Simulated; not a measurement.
# Single-point calculation, with input and output: La$_{2}$InNi$_{2}$

The run: single-point calculation of La$_{2}$InNi$_{2}$ (P4/mbm, 10 atoms in the cell). Method and program: DFT PBE, scalar-relativistic, plane waves, PAW, no spin polarisation.

The structure derives from a Materials Project entry.

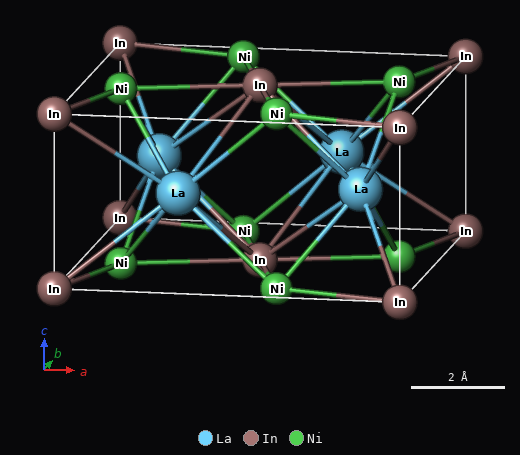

Figure 1. The structure (ball-and-stick view of the cell of the calculation, seen slightly off an axis). An atom can appear more than once, as a periodic image.

The input:
```yaml
crystal:
  lattice:
    - [7.58619716, 0.0, 0.0]
    - [0.0, 7.58619716, 0.0]
    - [0.0, 0.0, 3.85114637]
  atoms:
    - { symbol: La, position: [0.17541682, 0.67541682, 0.5] }
    - { symbol: La, position: [0.82458318, 0.32458318, 0.5] }
    - { symbol: La, position: [0.32458318, 0.17541682, 0.5] }
    - { symbol: La, position: [0.67541682, 0.82458318, 0.5] }
    - { symbol: In, position: [0.5, 0.5, 0.0] }
    - { symbol: In, position: [0.0, 0.0, 0.0] }
    - { symbol: Ni, position: [0.61998069, 0.11998069, 0.0] }
    - { symbol: Ni, position: [0.38001931, 0.88001931, 0.0] }
    - { symbol: Ni, position: [0.88001931, 0.61998069, 0.0] }
    - { symbol: Ni, position: [0.11998069, 0.38001931, 0.0] }
basis:
  ecutwfc: 420
  fft_grid_basis: typed
kpoints:
  mp_grid: { grid: [6, 6, 10] }
hamiltonian:
  xc: pbe
  pseudopotentials: { kind: paw }
scf:
  occupations: { method: gaussian, width: 0.05 }
  n_extra_bands: 10
output:
  forces: true
  stress: false
  eigenvalues: true
  bader: false
  write_density: false
  volumetric_format: npy
  band_densities:
    - { e_range: [-0.25, 0.25] }
    - { e_range: [-1.2, 0.0] }
    - { e_range: [0.0, 1.2] }
    - { e_range: [-4.16, -2.76] }
    - { e_range: [-2.76, -1.38] }
    - { e_range: [-6.88, -4.59] }
    - { e_range: [-14.21, -13.99] }
  dos:
    e_range: [-30, 8]
    de: 0.02
    method: { smearing: { sigma: 0.03, scheme: gaussian } }
    projected: { site_lists: { In: [In], La: [La], Ni: [Ni] } }
checkpoint:
  read: start.run
  write: ck
  compress: false
  write_wavefunctions: false
  write_every: 100000
```

Command:
```bash
dft run input.yaml --threads 2 --pin off --max-ram 4096MiB --backend cpu --events-out ev --progress --plain --runs-dir out
```

What the program printed:
```
La: projections on atomic orbitals take those of the free atom [Kr 4d10] 4f0 5s2 5p6 5d1 6s2, of charge +0.00 (hamiltonian.pseudopotentials.projection_atoms); the dataset's partial waves leave at most 1.9e-5 of an orbital's norm unspanned inside its sphere
scf.n_extra_bands = 10 over 71 filled bands (N_el = 142.0): the run solves 81 bands
Engine: dft, x86_64-unknown-linux-gnu
Pseudopotentials: kind: paw
Pseudopotential: La, paw, valence charge 11, recommended cutoff 420 eV (normal), La.paw
Pseudopotential: In, paw, valence charge 13, recommended cutoff 420 eV (normal), In.paw
Pseudopotential: Ni, paw, valence charge 18, recommended cutoff 420 eV (normal), Ni.paw
Functional definition: PBE
  parameter kappa = 0.804
  parameter beta = 0.06672455060314922
  exchange = pbe_x(kappa = kappa, mu = beta*pi^2/3)
  correlation = pbe_c(beta = beta)
Crystal: 10 atoms, lattice volume = 221.635 Å³
Basis set: ecut = 420 eV, 4333 PW (Γ), exchange–correlation on 108×108×54 points (8 copies of the dense FFT grid, shifted against one another)
Bands: 81, of which v1, the nominal top of the filled ones, is band 71 counted from 1 (70 counted from 0)
Symmetry: 16 space group operations
Space group: P4/mbm (ITA 127), of the structure as read, at distance tolerance 6.1e-5 Å
k-points: 60 of 360
Non-local potential: La, projectors of the file, l = 0: 3, l = 1: 2, l = 2: 2, l = 3: 3
Non-local potential: In, projectors of the file, l = 0: 2, l = 1: 2, l = 2: 2, l = 3: 2
Non-local potential: Ni, projectors of the file, l = 0: 3, l = 1: 2, l = 2: 3, l = 3: 1
PAW form: soft (Blöchl's): semilocal exchange-correlation on the pseudo side does not see the compensation charge
PAW one-centre angular grid: La, 590 points (default); XC on 64 Gauss nodes
PAW one-centre angular grid: In, 590 points (default); XC on 64 Gauss nodes
PAW one-centre angular grid: Ni, 590 points (default); XC on 64 Gauss nodes
Initial density: read from a saved state, or passed on in memory by an earlier SCF of this step, an earlier step, the calling program or the single point that the run made first
Stability of the state it starts from, as read at its close in the unpolarized treatment: not read negative (Ritz values of 1 − χ₀K, real part plus size of imaginary part, from 0.94 to 1.6, by its mixing steps under the symmetry group of the SCF that read it)
Initial wavefunctions: pseudopotential atomic-orbital guess
Functional: x = pbe(κ = 0.804, μ = 0.2195149727645171), c = pbe(β = 0.06672455060314922)
iter 1 solved again at ethr=1.32e-7 eV; its pass at ethr=3.10e-3 eV (dr2=1.87e-4 eV) is discarded
SCF iter   1: F=—  HF=-59559.399185 eV  |F-HF|=—  |Δ(HF+E_count)|=         —  Δρ=5.28e-6  dr2=7.41e-8  ethr=1.32e-7  ⟨swp⟩=3.9  Hψ=38115  notcnv=0
eigensolver tolerance schedule: the retry pair's looser diagonalisation over-reported the residual by 2519.09 of it (diagonalisation noise at 0.12 of the residual, at the tolerance the schedule requests for it); recorded, not acted on — ethr = c·dr2/N_el stays at c = 1.0e-1
preconditioner: auto → Kerker (q_TF=auto, 2.533 Å⁻¹)  [metal: Δε(μ)=0.020 eV  Ē_g=8.901 eV  σ=0.050 eV  W_gap=0.22  n_scr=70 (ndim 8)  ℏωp=25.2 eV  f_vac=0.000  D(μ)=6.97/eV (n_scr^D=50)]
SCF iter   2: F=—  HF=-59559.399216 eV  |F-HF|=—  |Δ(HF+E_count)|=   3.11e-5  Δρ=3.85e-6  dr2=4.43e-8  ethr=5.22e-11  ⟨swp⟩=13.0  Hψ=26227  notcnv=0
SCF iter   3: F=-59559.399216 eV  HF=-59559.399216 eV  |F-HF|=6.90e-9  |Δ(HF+E_count)|=   5.90e-9  Δρ=2.18e-6  dr2=1.01e-8  ethr=3.12e-11  ⟨swp⟩=3.0  Hψ=16895  notcnv=0
SCF 1 converged in 3 iterations: F = -59559.399216 eV  dr2 = 1.01e-8
  greatest PAW one-centre occupation: 1.001 electrons in one spin orbital (limit 2), on the Ni atom at site 9 (counted from 0), in its partial waves of l = 1
NSCF: frozen V_eff on 60 k-points
SCF converged after 3 iterations
Free energy (F): -59559.399216 eV
Harris-Foulkes:  -59559.399216 eV  (|F-HF|=6.90e-9)
Internal energy: -59559.390507 eV  (E = F + TS)
E sigma→0 (E₀):  -59559.394862 eV
Entropy (-TS):   -0.008709 eV (-0.871 meV/atom)
Fermi energy:    13.376715 eV
--- Per-component energies (eV) ---
  E_band       = -1478.969226
  E_kinetic    = 2403.587304
  E_local      = -22371.170058  (includes V_loc(G=0)·N_el)
  E_nonlocal   = 3675.811110
  E_hartree    = 9519.752378
  E_xc         = -1329.689781
  E_vxc        = -1229.466163  (∫ρ·V_xc dr)
  E_paw        = -36512.959414  (= ΣΔE_a)
  E_vpaw       = -2997.253411  (= ΣTr[D̂ρ^β])
  E_aug_tail   = 0.002095  (compensation charges beyond the density's cutoff)
  E_ewald      = -14944.724142
  E_smearing   = -0.008709  (= −TS)
  E_closure    = 0.000000  (closes the sum)
  Σ components = -59559.399216   (vs F -59559.399216, Δ=0.00e0)
--- Forces (eV/Å), atoms counted from 1 ---
  atom   1  La     0.02294135     0.02294135     0.00000000
  atom   2  La    -0.02294135    -0.02294135     0.00000000
  atom   3  La    -0.02294135     0.02294135     0.00000000
  atom   4  La     0.02294135    -0.02294135     0.00000000
  atom   5  In     0.00000000     0.00000000     0.00000000
  atom   6  In     0.00000000    -0.00000000     0.00000000
  atom   7  Ni     0.01265358     0.01265358     0.00000000
  atom   8  Ni    -0.01265358    -0.01265358     0.00000000
  atom   9  Ni    -0.01265358     0.01265358     0.00000000
  atom  10  Ni     0.01265358    -0.01265358     0.00000000
  max |Σ_I F_I| component: 1.73e-17 eV/Å
--- Band table (eV; the first three rows and the last of 60) ---
  k-point 0: bands = ["-89.4063", "-89.4063", "-89.4027", "-89.4027", "-49.8952", "-49.8952", "-49.8915", "-49.8915", "-49.8181", "-49.8181", "-49.7778", "-49.7778", "-49.7675", "-49.7675", "-49.7638", "-49.7637", "-18.8493", "-18.7739", "-18.7739", "-18.7695", "-3.2000", "-2.9784", "-2.8850", "-2.8850", "-2.6442", "-2.4789", "-2.3785", "-2.3303", "-2.3303", "-2.3288", "-2.3288", "-2.2891", "-0.8028", "-0.7933", "-0.7591", "-0.7591", "-0.7409", "-0.7225", "-0.7064", "-0.7064", "-0.7046", "-0.6456", "6.5297", "8.2237", "9.9043", "10.1591", "10.1591", "10.6417", "10.9740", "10.9740", "10.9858", "11.0402", "11.2746", "11.4119", "11.4119", "11.5083", "11.6362", "11.6646", "11.6646", "11.6871", "11.7654", "11.7654", "11.8138", "12.1649", "12.1649", "12.1757", "12.3291", "12.5483", "13.1439", "13.1439", "13.3062", "14.0368", "14.2688", "14.4836", "14.7782", "14.7782", "15.0602", "15.1037", "15.2442", "15.2442", "15.4146"]
  k-point 1: bands = ["-89.4063", "-89.4063", "-89.4027", "-89.4027", "-49.8953", "-49.8953", "-49.8916", "-49.8916", "-49.8181", "-49.8181", "-49.7778", "-49.7778", "-49.7675", "-49.7675", "-49.7638", "-49.7637", "-18.8438", "-18.7691", "-18.7691", "-18.7648", "-3.1834", "-2.9654", "-2.8800", "-2.8800", "-2.6383", "-2.4665", "-2.4627", "-2.3921", "-2.3921", "-2.3629", "-2.3258", "-2.3258", "-0.7904", "-0.7838", "-0.7516", "-0.7516", "-0.7305", "-0.7218", "-0.7154", "-0.7154", "-0.7053", "-0.6543", "6.6807", "8.2030", "9.9913", "10.2636", "10.2636", "10.7097", "10.8557", "11.0353", "11.0353", "11.0712", "11.3498", "11.4295", "11.4295", "11.5370", "11.5794", "11.6721", "11.6961", "11.6961", "11.7478", "11.7478", "11.7517", "12.1651", "12.1651", "12.2030", "12.3432", "12.5464", "13.0147", "13.0147", "13.3521", "14.1065", "14.3107", "14.5416", "14.5490", "14.7493", "14.7493", "15.0956", "15.0956", "15.1432", "15.2598"]
  k-point 2: bands = ["-89.4063", "-89.4063", "-89.4027", "-89.4027", "-49.8954", "-49.8954", "-49.8917", "-49.8917", "-49.8181", "-49.8181", "-49.7778", "-49.7778", "-49.7675", "-49.7675", "-49.7637", "-49.7637", "-18.8295", "-18.7566", "-18.7566", "-18.7523", "-3.1392", "-2.9311", "-2.8672", "-2.8672", "-2.6731", "-2.6226", "-2.5543", "-2.5543", "-2.5465", "-2.4335", "-2.3140", "-2.3140", "-0.7591", "-0.7589", "-0.7384", "-0.7384", "-0.7296", "-0.7296", "-0.7203", "-0.7159", "-0.6998", "-0.6776", "7.0972", "8.1473", "10.2379", "10.4533", "10.4533", "10.4679", "10.8745", "11.1007", "11.1007", "11.1641", "11.3339", "11.5438", "11.5438", "11.6164", "11.6178", "11.6345", "11.6902", "11.6902", "11.6989", "11.8776", "11.8776", "12.1856", "12.1856", "12.2255", "12.3580", "12.5394", "12.7578", "12.7578", "13.6139", "13.8050", "13.8234", "14.3015", "14.5867", "14.5867", "14.7050", "14.9099", "15.1451", "15.1451", "15.3167"]
  k-point 59: bands = ["-89.4063", "-89.4063", "-89.4027", "-89.4027", "-49.8956", "-49.8956", "-49.8919", "-49.8919", "-49.8181", "-49.8181", "-49.7778", "-49.7778", "-49.7674", "-49.7674", "-49.7637", "-49.7637", "-18.7557", "-18.7557", "-18.7234", "-18.7234", "-3.0352", "-3.0352", "-2.9967", "-2.9967", "-2.8131", "-2.8131", "-2.7206", "-2.7206", "-2.6617", "-2.6617", "-2.3352", "-2.3352", "-0.7775", "-0.7775", "-0.7206", "-0.7206", "-0.7150", "-0.7150", "-0.6755", "-0.6755", "-0.6719", "-0.6719", "8.1524", "8.1524", "9.9728", "9.9728", "11.0662", "11.0662", "11.1549", "11.1549", "11.3086", "11.3086", "11.5910", "11.5910", "11.6132", "11.6132", "11.7343", "11.7343", "11.8932", "11.8932", "12.1164", "12.1164", "12.1411", "12.1411", "12.2864", "12.2864", "12.4102", "12.4102", "12.8482", "12.8482", "13.0665", "13.0665", "13.2761", "13.2761", "13.4954", "13.4954", "14.0865", "14.0865", "15.5902", "15.5902", "15.7177"]
--- Band densities, each state counted as filled ---
  window                                       electrons  max residual (eV)  cut levels
  e_range: [-0.25, 0.25]                        3.327778             1.5e-4           0
  e_range: [-1.2, 0]                           12.816667             4.7e-6           0
  e_range: [0, 1.2]                             8.794444             4.1e-6           0
  e_range: [-4.16, -2.76]                       4.616667             1.4e-6           0
  e_range: [-2.76, -1.38]                      30.766667             1.7e-6           0
  e_range: [-6.88, -4.59]                       4.000000             1.3e-6           0
  e_range: [-14.21, -13.99]                    20.000000             7.7e-7           0
```

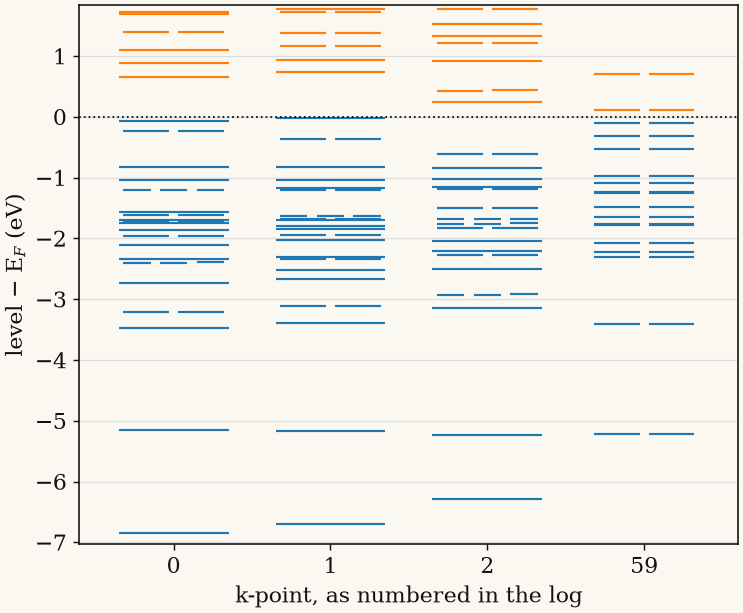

Figure 2. Kohn–Sham levels near the Fermi level (dotted) at the few k-points that the log prints; levels within 0.02 eV of each other stand side by side. The system is metallic on the full mesh.

Results in brief:

```json
{"quantity": "outcome", "value": "converged"}
{"quantity": "space group (tolerance 0.01 Å)", "value": "P4/mbm (127)"}
{"quantity": "electrons treated", "value": "142"}
{"quantity": "free energy", "value": "−59559.3992 eV"}
{"quantity": "Fermi energy", "value": "13.377 eV"}
{"quantity": "gap on the k-point mesh", "value": "none (metallic)"}
{"quantity": "largest force (length of the vector)", "value": "0.032 eV/Å"}
{"quantity": "hardware", "value": "2 threads of AMD EPYC (Zen 3), 189 GiB of memory available, shared host"}
{"quantity": "wall time", "value": "2.1 min (CPU time 4.2 min)"}
{"quantity": "peak memory", "value": "1.3 GiB"}
```

Remarks:

The run has no spin polarisation, so a magnetic state may lie lower.
